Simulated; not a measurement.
## Molecular dynamics of C₄H₈Si (part 1 of 2)

The run: molecular dynamics of C₄H₈Si. Method and program: RKS BLYP/6-31G*.

The geometry comes from this level: PBE0-D4/def2-TZVP. Figures and captions count atoms from 1; the log counts them from 0 in places.

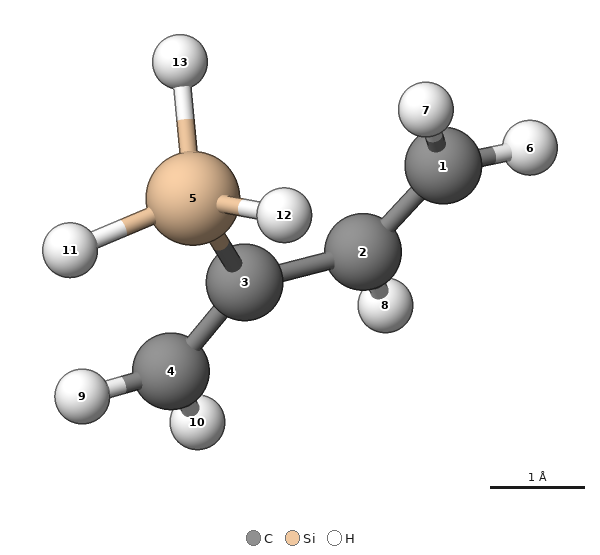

*The input geometry (ball-and-stick view, seen at a tilt; atoms are numbered from 1 in the order of the input).*

Bond lengths as drawn: C–C 1.33 to 1.46 Å, C–H 1.08 to 1.09 Å, C–Si 1.87 Å and H–Si 1.49 Å.

Input file:
```yaml
crystal:
  periodic: [false, false, false]
  atoms:
    - {symbol: C, position_ang: [0.556059, -0.177460, -1.959128]}
    - {symbol: C, position_ang: [-0.516654, -0.063260, -1.178158]}
    - {symbol: C, position_ang: [-0.491876, 0.042976, 0.275904]}
    - {symbol: C, position_ang: [-1.636381, 0.152886, 0.962325]}
    - {symbol: Si, position_ang: [1.130596, 0.029567, 1.213374]}
    - {symbol: H, position_ang: [0.464418, -0.252398, -3.035708]}
    - {symbol: H, position_ang: [1.563444, -0.200810, -1.554775]}
    - {symbol: H, position_ang: [-1.503893, -0.045457, -1.638827]}
    - {symbol: H, position_ang: [-1.656428, 0.233734, 2.043418]}
    - {symbol: H, position_ang: [-2.599586, 0.165310, 0.456229]}
    - {symbol: H, position_ang: [0.828246, 0.146583, 2.663039]}
    - {symbol: H, position_ang: [1.882909, -1.230249, 0.967980]}
    - {symbol: H, position_ang: [1.999646, 1.163777, 0.799027]}
basis:
  gaussian: {orbitals: "6-31G*"}
hamiltonian: {xc: {name: BLYP}}
md: {timestep: 0.5 fs, n_steps: 30, ensemble: nvt_langevin, temperature: 1000, initial_velocities: maxwell_boltzmann, friction: 0.01, seed: 430}
```

Launched with:
```bash
dft run in.yaml --threads 4 --pin off --events-out ev --progress --plain --max-ram 10444MiB
```

Log:
```
Functional definition: BLYP
  name "BLYP"
  cite "Becke, Phys. Rev. A 38, 3098 (1988) doi:10.1103/PhysRevA.38.3098"
  cite "Lee, Yang & Parr, Phys. Rev. B 37, 785 (1988) doi:10.1103/PhysRevB.37.785"
  parameter beta = 0.0042
  parameter a = 0.04918
  parameter b = 0.132
  parameter c = 0.2533
  parameter d = 0.349
  exchange = b88_x(beta = beta)
  correlation = lyp_c(a = a, b = b, c = c, d = d)
1218 factors; their error is unknown
mean field evaluation 1: about -12142.5334 eV, gradient 5.8e1 eV
mean field evaluation 2: about -12132.9286 eV, gradient 8.2e1 eV
mean field evaluation 4: about -12151.4724 eV, gradient 9.5e0 eV
mean field evaluation 8: about -12151.6970 eV, gradient 6.6e-2 eV
mean field evaluation 16: about -12151.5909 eV, gradient 1.2e-4 eV
mean field -12151.59090733 eV, -446.5627292003 hartree, gradient 6.2e-5 eV, S^2 0.000000; 0 other end points of the search recorded, 0 dependent functions left out
the calculation of the forces begins
reference -12151.59123825 eV, -446.5627413614 hartree; 23, 23 occupied and 72, 72 virtual orbitals, 1218 factors
md step     0: t =     0.00 fs  T =   923.1 K  F+E_penalty+E_count = -12151.59090733 eV  E_kin = 1.551120 eV  (29 SCF iters)
these checks for a lower state are left out or cut short: starts, cluster_reference, orbital_swaps, neighbouring_geometries, increment
1218 factors; their error is unknown
mean field -12151.55320210 eV, -446.5613435585 hartree, gradient 7.4e-6 eV, S^2 0.000000; 0 other end points of the search recorded, 0 dependent functions left out
the calculation of the forces begins
reference -12151.55353250 eV, -446.5613557004 hartree; 23, 23 occupied and 72, 72 virtual orbitals, 1218 factors
md step     1: t =     0.50 fs  T =   911.1 K  F+E_penalty+E_count = -12151.55320210 eV  E_kin = 1.530975 eV  (33 SCF iters)
[... from here on the SCF iterations and repeated set-up lines of each step are left out, up to the last step ...]
md step     2: t =     1.00 fs  T =   833.3 K  F+E_penalty+E_count = -12151.47386881 eV  E_kin = 1.400304 eV  (33 SCF iters)
md step     3: t =     1.50 fs  T =   738.7 K  F+E_penalty+E_count = -12151.37370560 eV  E_kin = 1.241346 eV  (33 SCF iters)
md step     4: t =     2.00 fs  T =   684.4 K  F+E_penalty+E_count = -12151.27384658 eV  E_kin = 1.150022 eV  (32 SCF iters)
md step     5: t =     2.50 fs  T =   670.7 K  F+E_penalty+E_count = -12151.18562389 eV  E_kin = 1.126989 eV  (33 SCF iters)
md step     6: t =     3.00 fs  T =   644.5 K  F+E_penalty+E_count = -12151.11910295 eV  E_kin = 1.083078 eV  (33 SCF iters)
md step     7: t =     3.50 fs  T =   657.9 K  F+E_penalty+E_count = -12151.06928015 eV  E_kin = 1.105544 eV  (33 SCF iters)
md step     8: t =     4.00 fs  T =   617.1 K  F+E_penalty+E_count = -12151.01849543 eV  E_kin = 1.037020 eV  (33 SCF iters)
md step     9: t =     4.50 fs  T =   592.4 K  F+E_penalty+E_count = -12150.95589514 eV  E_kin = 0.995525 eV  (32 SCF iters)
md step    10: t =     5.00 fs  T =   527.4 K  F+E_penalty+E_count = -12150.87920622 eV  E_kin = 0.886316 eV  (32 SCF iters)
md step    11: t =     5.50 fs  T =   525.5 K  F+E_penalty+E_count = -12150.79723659 eV  E_kin = 0.883092 eV  (32 SCF iters)
md step    12: t =     6.00 fs  T =   490.8 K  F+E_penalty+E_count = -12150.72404882 eV  E_kin = 0.824678 eV  (32 SCF iters)
md step    13: t =     6.50 fs  T =   450.7 K  F+E_penalty+E_count = -12150.66723902 eV  E_kin = 0.757425 eV  (32 SCF iters)
md step    14: t =     7.00 fs  T =   430.7 K  F+E_penalty+E_count = -12150.63167747 eV  E_kin = 0.723800 eV  (33 SCF iters)
md step    15: t =     7.50 fs  T =   413.3 K  F+E_penalty+E_count = -12150.62308082 eV  E_kin = 0.694480 eV  (33 SCF iters)
md step    16: t =     8.00 fs  T =   453.9 K  F+E_penalty+E_count = -12150.64712470 eV  E_kin = 0.762771 eV  (33 SCF iters)
md step    17: t =     8.50 fs  T =   479.9 K  F+E_penalty+E_count = -12150.69584851 eV  E_kin = 0.806403 eV  (52 SCF iters)
md step    18: t =     9.00 fs  T =   495.8 K  F+E_penalty+E_count = -12150.75314142 eV  E_kin = 0.833167 eV  (33 SCF iters)
md step    19: t =     9.50 fs  T =   573.1 K  F+E_penalty+E_count = -12150.81732500 eV  E_kin = 0.963037 eV  (33 SCF iters)
md step    20: t =    10.00 fs  T =   611.6 K  F+E_penalty+E_count = -12150.87355219 eV  E_kin = 1.027788 eV  (33 SCF iters)
md step    21: t =    10.50 fs  T =   589.6 K  F+E_penalty+E_count = -12150.89887321 eV  E_kin = 0.990735 eV  (33 SCF iters)
md step    22: t =    11.00 fs  T =   603.4 K  F+E_penalty+E_count = -12150.89165426 eV  E_kin = 1.013995 eV  (33 SCF iters)
md step    23: t =    11.50 fs  T =   611.5 K  F+E_penalty+E_count = -12150.85390005 eV  E_kin = 1.027493 eV  (33 SCF iters)
md step    24: t =    12.00 fs  T =   567.1 K  F+E_penalty+E_count = -12150.79219157 eV  E_kin = 0.952926 eV  (33 SCF iters)
md step    25: t =    12.50 fs  T =   588.7 K  F+E_penalty+E_count = -12150.72644044 eV  E_kin = 0.989254 eV  (33 SCF iters)
md step    26: t =    13.00 fs  T =   506.2 K  F+E_penalty+E_count = -12150.67880966 eV  E_kin = 0.850609 eV  (33 SCF iters)
md step    27: t =    13.50 fs  T =   445.1 K  F+E_penalty+E_count = -12150.65947216 eV  E_kin = 0.747942 eV  (33 SCF iters)
md step    28: t =    14.00 fs  T =   465.1 K  F+E_penalty+E_count = -12150.67561904 eV  E_kin = 0.781586 eV  (33 SCF iters)
md step    29: t =    14.50 fs  T =   541.2 K  F+E_penalty+E_count = -12150.72501096 eV  E_kin = 0.909426 eV  (33 SCF iters)
these checks for a lower state are left out or cut short: starts, cluster_reference, orbital_swaps, neighbouring_geometries, increment
1218 factors; their error is unknown
mean field -12150.78077368 eV, -446.5329573379 hartree, gradient 8.2e-6 eV, S^2 0.000000; 0 other end points of the search recorded, 0 dependent functions left out
the calculation of the forces begins
reference -12150.78111144 eV, -446.5329697500 hartree; 23, 23 occupied and 72, 72 virtual orbitals, 1218 factors
1218 factors; their error is unknown
mean field evaluation 256: about -12150.8914 eV, gradient 2.3e-4 eV
mean field -12150.78077368 eV, -446.5329573379 hartree, gradient 1.1e-5 eV, S^2 0.000000; 1 other end points of the search recorded, 0 dependent functions left out
the calculation of the forces begins
reference -12150.78111144 eV, -446.5329697500 hartree; 23, 23 occupied and 72, 72 virtual orbitals, 1218 factors
md step    30: t =    15.00 fs  T =   551.2 K  F+E_penalty+E_count = -12150.78077368 eV  E_kin = 0.926307 eV  (52 SCF iters)
```

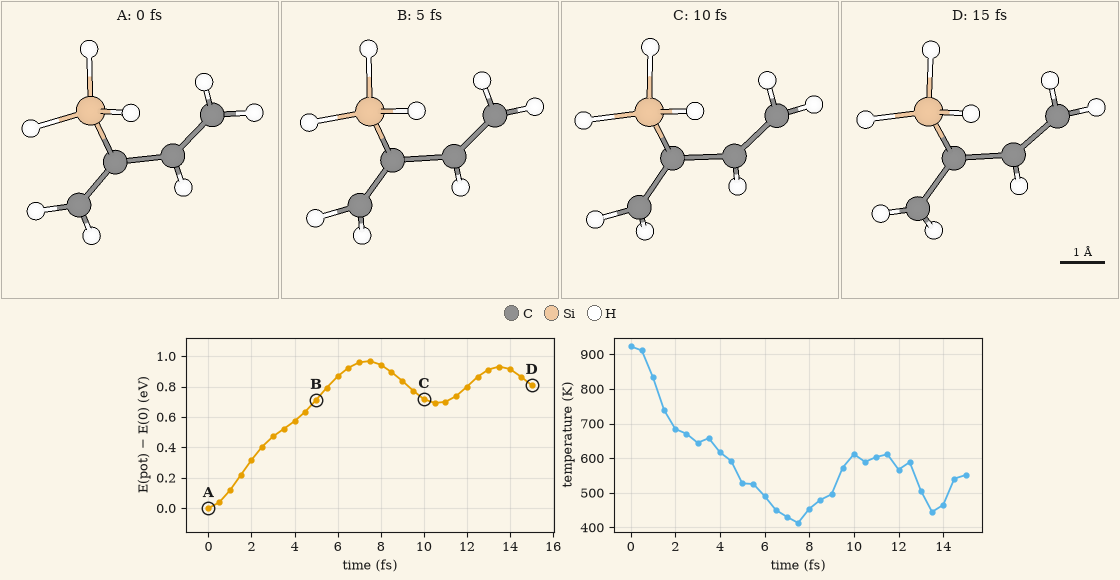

*Frames of the molecular dynamics (ball-and-stick, seen at a tilt) above the curves, on which the letters mark them.*

The trajectory kept here has 31 frames over 15 fs. The temperature starts at 923 K, ranges from 413 to 923 K and averages 531 K over the second half. The potential energy ends 0.810 eV above its first value. After an unweighted best fit of the last frame on the first, the root-mean-square displacement is 0.14 Å, and H11 has moved furthest (0.25 Å).

```
Total energy: -12150.78111144 eV, -446.5329697500 hartree
Atom 0 at     0.519418    -0.175829    -2.100566 Å, force    -0.040489     1.152919     0.392514 eV/Å
Atom 1 at    -0.514812     0.071584    -1.231605 Å, force     1.048459     0.531142    -0.064784 eV/Å
Atom 2 at    -0.451146     0.184062     0.237399 Å, force    -2.576841    -1.323716     1.606836 eV/Å
Atom 3 at    -1.678113     0.191053     0.999342 Å, force     2.849373     1.049461    -4.798824 eV/Å
Atom 4 at     1.096193    -0.108887     1.229647 Å, force     0.145838     1.293809    -0.231139 eV/Å
Atom 5 at     0.478691     0.015324    -3.189959 Å, force    -0.495432    -0.534799     0.354889 eV/Å
Atom 6 at     1.557197    -0.240063    -1.743366 Å, force    -0.168670    -0.255570     0.141666 eV/Å
Atom 7 at    -1.511073     0.271348    -1.598311 Å, force    -0.552624    -0.019823    -0.594341 eV/Å
Atom 8 at    -1.567429     0.034443     2.033027 Å, force    -0.849338     0.202298     1.553576 eV/Å
Atom 9 at    -2.531745     0.499396     0.330647 Å, force    -0.092972    -0.689566     1.498741 eV/Å
Atom 10 at     0.938161     0.175347     2.675605 Å, force    -0.265426    -0.384637     0.278147 eV/Å
Atom 11 at     1.687687    -1.335870     0.817295 Å, force     0.560579    -1.551294     0.052527 eV/Å
Atom 12 at     2.116698     0.865357     0.826612 Å, force     0.437543     0.529774    -0.189809 eV/Å
Dipole moment:    -0.145591     0.007962    -0.018643 e Å
```

Trajectory as extended XYZ (Å, eV, eV/Å), 31 frames, from step=0 to step=30:
```
13
Properties=species:S:1:pos:R:3:forces:R:3 step=0 time_fs=0.0 energy=-12151.59091 temperature=923.1
C     0.5561   -0.1775   -1.9591    0.5856  -0.0694  -0.5206
C    -0.5167   -0.0633   -1.1782   -0.5264   0.0480   0.2736
C    -0.4919    0.0430    0.2759    0.5709  -0.0474  -0.2421
C    -1.6364    0.1529    0.9623   -0.6589   0.0660   0.4383
Si    1.1306    0.0296    1.2134    0.1724  -0.0001   0.1155
H     0.4644   -0.2524   -3.0357    0.0230  -0.0273  -0.3573
H     1.5634   -0.2008   -1.5548    0.3177  -0.0141   0.0344
H    -1.5039   -0.0455   -1.6388   -0.3219   0.0065  -0.1380
H    -1.6564    0.2337    2.0434   -0.0950   0.0288   0.3261
H    -2.5996    0.1653    0.4562   -0.3344   0.0097  -0.1044
H     0.8282    0.1466    2.6630   -0.0010   0.0138   0.1890
H     1.8829   -1.2302    0.9680    0.1268  -0.1511   0.0032
H     1.9996    1.1638    0.7990    0.1414   0.1366  -0.0176
13
Properties=species:S:1:pos:R:3:forces:R:3 step=1 time_fs=0.5 energy=-12151.55320 temperature=911.1
C     0.5570   -0.1796   -1.9656    0.3436   0.0633  -0.1563
C    -0.5188   -0.0604   -1.1816    0.1883   0.0887   0.5926
C    -0.4898    0.0499    0.2833    0.6765  -0.1867  -0.8194
C    -1.6319    0.1521    0.9633   -1.1576   0.1631   0.0147
Si    1.1278    0.0248    1.2144    0.3700  -0.1484  -0.1411
H     0.4665   -0.2305   -3.0411    0.0374  -0.0777  -0.4392
H     1.5588   -0.1932   -1.5477    0.3468  -0.0520  -0.0301
H    -1.4927   -0.0317   -1.6321   -0.8297   0.0061  -0.3652
H    -1.6722    0.2301    2.0249    0.0280   0.0699   1.0750
H    -2.6091    0.1911    0.4775   -0.1614  -0.0598  -0.2327
H     0.8380    0.1549    2.6465   -0.0770  -0.0036   0.5315
H     1.8841   -1.2350    0.9520    0.0552  -0.1059   0.0499
H     2.0104    1.1439    0.8093    0.1800   0.2430  -0.0798
13
Properties=species:S:1:pos:R:3:forces:R:3 step=2 time_fs=1.0 energy=-12151.47387 temperature=833.3
C     0.5583   -0.1816   -1.9720    0.1194   0.1894   0.1940
C    -0.5209   -0.0575   -1.1851    0.8024   0.1218   0.8394
C    -0.4878    0.0566    0.2903    0.7756  -0.3178  -1.3591
C    -1.6280    0.1515    0.9635   -1.6343   0.2740  -0.3984
Si    1.1250    0.0202    1.2153    0.5649  -0.3294  -0.3601
H     0.4698   -0.2084   -3.0463    0.0514  -0.1229  -0.5058
H     1.5550   -0.1862   -1.5400    0.3482  -0.0874  -0.1022
H    -1.4860   -0.0178   -1.6263   -1.2208   0.0120  -0.5436
H    -1.6891    0.2267    2.0074    0.1354   0.1021   1.8157
H    -2.6178    0.2188    0.4977    0.0050  -0.1374  -0.3702
H     0.8472    0.1632    2.6333   -0.1431  -0.0207   0.8315
H     1.8849   -1.2423    0.9361   -0.0285  -0.0296   0.1033
H     2.0202    1.1250    0.8209    0.2244   0.3461  -0.1446
13
Properties=species:S:1:pos:R:3:forces:R:3 step=3 time_fs=1.5 energy=-12151.37371 temperature=738.7
C     0.5597   -0.1835   -1.9780   -0.0717   0.3055   0.5140
C    -0.5227   -0.0547   -1.1888    1.2729   0.1546   1.0198
C    -0.4857    0.0628    0.2961    0.8665  -0.4374  -1.8218
C    -1.6241    0.1511    0.9630   -2.0903   0.4010  -0.6576
Si    1.1221    0.0158    1.2161    0.7542  -0.5386  -0.5378
H     0.4743   -0.1859   -3.0506    0.0575  -0.1634  -0.5861
H     1.5517   -0.1801   -1.5335    0.3462  -0.1217  -0.1619
H    -1.4826   -0.0025   -1.6217   -1.4884   0.0194  -0.6691
H    -1.7065    0.2246    1.9944    0.2331   0.1146   2.3688
H    -2.6251    0.2465    0.5155    0.1657  -0.2179  -0.5003
H     0.8551    0.1717    2.6231   -0.1968  -0.0388   1.0755
H     1.8861   -1.2513    0.9200   -0.1245   0.0744   0.1652
H     2.0288    1.1069    0.8323    0.2755   0.4483  -0.2087
13
Properties=species:S:1:pos:R:3:forces:R:3 step=4 time_fs=2.0 energy=-12151.27385 temperature=684.4
C     0.5611   -0.1857   -1.9833   -0.2699   0.4086   0.7025
C    -0.5242   -0.0521   -1.1927    1.5779   0.1955   1.1437
C    -0.4834    0.0690    0.3007    0.9184  -0.5457  -2.2050
C    -1.6205    0.1513    0.9624   -2.5326   0.5426  -0.7310
Si    1.1189    0.0114    1.2164    0.9680  -0.7464  -0.6867
H     0.4789   -0.1644   -3.0552    0.0619  -0.1984  -0.6094
H     1.5482   -0.1753   -1.5295    0.3792  -0.1549  -0.1878
H    -1.4825    0.0147   -1.6183   -1.6155   0.0228  -0.7361
H    -1.7238    0.2229    1.9866    0.3271   0.1061   2.6684
H    -2.6322    0.2735    0.5305    0.3512  -0.3005  -0.6009
H     0.8621    0.1794    2.6153   -0.2385  -0.0570   1.2669
H     1.8888   -1.2618    0.9028   -0.2355   0.2032   0.2350
H     2.0377    1.0901    0.8419    0.3083   0.5241  -0.2596
13
Properties=species:S:1:pos:R:3:forces:R:3 step=5 time_fs=2.5 energy=-12151.18562 temperature=670.7
C     0.5621   -0.1880   -1.9879   -0.4274   0.5094   0.7389
C    -0.5259   -0.0493   -1.1964    1.7170   0.2487   1.1974
C    -0.4809    0.0755    0.3050    0.9142  -0.6448  -2.5298
C    -1.6175    0.1517    0.9621   -2.9626   0.6991  -0.6216
Si    1.1160    0.0071    1.2164    1.1754  -0.9487  -0.7689
H     0.4830   -0.1433   -3.0624    0.0705  -0.2357  -0.5033
H     1.5466   -0.1715   -1.5276    0.3720  -0.1864  -0.2137
H    -1.4861    0.0332   -1.6165   -1.5768   0.0164  -0.7307
H    -1.7416    0.2213    1.9841    0.4321   0.0787   2.7257
H    -2.6401    0.2997    0.5444    0.5639  -0.3879  -0.6801
H     0.8675    0.1864    2.6105   -0.2629  -0.0794   1.3805
H     1.8920   -1.2736    0.8851   -0.3507   0.3420   0.3091
H     2.0469    1.0738    0.8506    0.3354   0.5886  -0.3033
13
Properties=species:S:1:pos:R:3:forces:R:3 step=6 time_fs=3.0 energy=-12151.11910 temperature=644.5
C     0.5628   -0.1899   -1.9927   -0.5068   0.6153   0.6618
C    -0.5273   -0.0465   -1.1996    1.6563   0.3248   1.1478
C    -0.4783    0.0824    0.3092    0.8794  -0.7351  -2.8135
C    -1.6150    0.1523    0.9619   -3.3849   0.8697  -0.2239
Si    1.1132    0.0030    1.2166    1.3795  -1.1061  -0.7756
H     0.4870   -0.1228   -3.0732    0.0797  -0.2815  -0.2591
H     1.5478   -0.1680   -1.5269    0.2858  -0.2165  -0.2659
H    -1.4942    0.0524   -1.6160   -1.3388  -0.0115  -0.6409
H    -1.7585    0.2186    1.9885    0.5620   0.0311   2.4630
H    -2.6481    0.3247    0.5579    0.7739  -0.4760  -0.7469
H     0.8722    0.1938    2.6094   -0.2717  -0.1093   1.4075
H     1.8944   -1.2856    0.8680   -0.4561   0.4716   0.3814
H     2.0569    1.0593    0.8588    0.3416   0.6235  -0.3357
13
Properties=species:S:1:pos:R:3:forces:R:3 step=7 time_fs=3.5 energy=-12151.06928 temperature=657.9
C     0.5630   -0.1914   -1.9976   -0.5196   0.7266   0.5108
C    -0.5286   -0.0434   -1.2024    1.4183   0.4300   1.0072
C    -0.4752    0.0896    0.3129    0.7979  -0.8181  -3.0426
C    -1.6130    0.1527    0.9614   -3.7393   1.0385   0.4398
Si    1.1107   -0.0011    1.2170    1.5694  -1.2092  -0.7088
H     0.4914   -0.1031   -3.0867    0.0846  -0.3375   0.0677
H     1.5513   -0.1649   -1.5275    0.1404  -0.2455  -0.3342
H    -1.5065    0.0733   -1.6173   -0.9206  -0.0679  -0.4771
H    -1.7727    0.2154    1.9998    0.7182  -0.0294   1.9176
H    -2.6542    0.3482    0.5715    0.9298  -0.5555  -0.8180
H     0.8777    0.2018    2.6125   -0.2678  -0.1484   1.3466
H     1.8963   -1.2963    0.8514   -0.5459   0.5784   0.4493
H     2.0662    1.0465    0.8655    0.3344   0.6379  -0.3584
13
Properties=species:S:1:pos:R:3:forces:R:3 step=8 time_fs=4.0 energy=-12151.01850 temperature=617.1
C     0.5628   -0.1922   -2.0022   -0.4742   0.8397   0.3150
C    -0.5297   -0.0404   -1.2053    1.0581   0.5607   0.8413
C    -0.4717    0.0969    0.3157    0.6523  -0.8916  -3.1964
C    -1.6116    0.1528    0.9607   -4.0013   1.1906   1.2184
Si    1.1086   -0.0053    1.2175    1.7331  -1.2538  -0.5758
H     0.4962   -0.0839   -3.1006    0.0783  -0.4025   0.4031
H     1.5561   -0.1618   -1.5301   -0.0270  -0.2722  -0.3957
H    -1.5221    0.0938   -1.6195   -0.4023  -0.1488  -0.2790
H    -1.7863    0.2119    2.0161    0.8971  -0.0916   1.2212
H    -2.6587    0.3694    0.5853    1.0365  -0.6241  -0.8970
H     0.8835    0.2098    2.6191   -0.2527  -0.1962   1.2065
H     1.8968   -1.3054    0.8357   -0.6136   0.6559   0.5096
H     2.0748    1.0354    0.8707    0.3158   0.6338  -0.3712
13
Properties=species:S:1:pos:R:3:forces:R:3 step=9 time_fs=4.5 energy=-12150.95589 temperature=592.4
C     0.5620   -0.1930   -2.0070   -0.3638   0.9513   0.1187
C    -0.5301   -0.0373   -1.2080    0.6520   0.6991   0.6784
C    -0.4679    0.1040    0.3178    0.4314  -0.9514  -3.2767
C    -1.6113    0.1528    0.9598   -4.1551   1.3172   1.9767
Si    1.1066   -0.0095    1.2180    1.9125  -1.2143  -0.4356
H     0.5006   -0.0657   -3.1149    0.0654  -0.4743   0.7260
H     1.5615   -0.1598   -1.5333   -0.2147  -0.2948  -0.4649
H    -1.5386    0.1123   -1.6224    0.1197  -0.2380  -0.0828
H    -1.7987    0.2074    2.0362    1.0697  -0.1436   0.4746
H    -2.6624    0.3889    0.5972    1.1220  -0.6849  -0.9565
H     0.8893    0.2178    2.6266   -0.2364  -0.2456   1.0469
H     1.8946   -1.3126    0.8209   -0.6558   0.7010   0.5599
H     2.0850    1.0273    0.8743    0.2531   0.5782  -0.3648
```

Run time: the run behind this (13 atoms in its input) needed 30 s of wall time on 4 threads of Arm Neoverse V2. The host was shared, so the time is rough. The program was a development build.
